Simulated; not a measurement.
**BN (F-43m): how ε∞ follows the gap**

The empty bands of BN (F-43m) are shifted up rigidly by Δ, and ε∞ is computed for each shift.

The structure is cubic, space group F-43m (No. 216). Conventional cell: a = 3.615 Å, b = 3.615 Å, c = 3.615 Å, α = 90.00°, β = 90.00°, γ = 90.00°. N on site c has 4 B at 1.57 Å as nearest neighbours. B on site a is surrounded by 4 N at 1.57 Å.

Method: PBE, independent particles, k-mesh 12×12×12 with interpolation inside its cells, Gaussian parameter 0.1 eV.

Launch of the response step: `dft run input.yaml --threads 4 --pin off --max-ram 8192MiB --backend cpu --events-out ev --progress --plain --runs-dir out`. The series took 55 s in all, on 4 threads of Intel(R) Xeon(R) Processor @ 2.50GHz (Skylake/Cascade Lake) (shared host).

```tsv
Δ (eV)	ε∞
0.00	4.709
0.40	4.596
0.80	4.491
1.20	4.392
1.60	4.299
2.00	?
```

With one effective transition at E₀ and fixed dipole strength, ε∞ − 1 = A/(E₀ + Δ), so 1/(ε∞ − 1) is linear in Δ.

Working, on the rows shown:

| x = Δ (eV) | y = 1/(ε∞ − 1) |
| --- | --- |
| 0 | 0.269614 |
| 0.4 | 0.278087 |
| 0.8 | 0.286451 |
| 1.2 | 0.294811 |
| 1.6 | 0.303122 |

Means: x̄ = 0.8, ȳ = 0.28642. Σ(x − x̄)(y − ȳ) = 0.0335, Σ(x − x̄)² = 1.6. Slope = 0.0335 / 1.6 = 0.02093; intercept = ȳ − slope · x̄ = 0.26967. Turned back into ε∞, the line misses the rows shown by at most 0.00075.

Question: Fill in the last column of the withheld row.

Answer: At x = 2 the line gives y = 0.31154, that is 4.210. The run gave 4.211, so the extrapolation is off by 0.0011, 0.2 % of the range in the table.

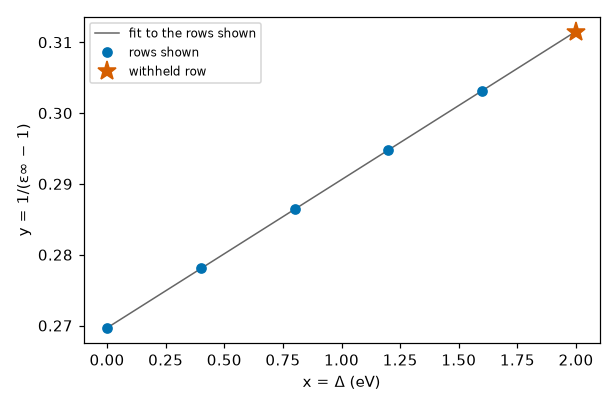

Refitted with all rows, the slope is 0.0209 and the intercept 0.26969. These give E₀ = intercept/slope = 12.9 eV. Over the first step ε∞ falls by 6 % per eV. Excitons are left out and so are local fields; PBE gaps are as a rule too small.

[Logs are printed without paths, hosts, clocks, repeated set-up lines and the standing remarks that a program may print on its own settings, such as how far it seeks lower states.]
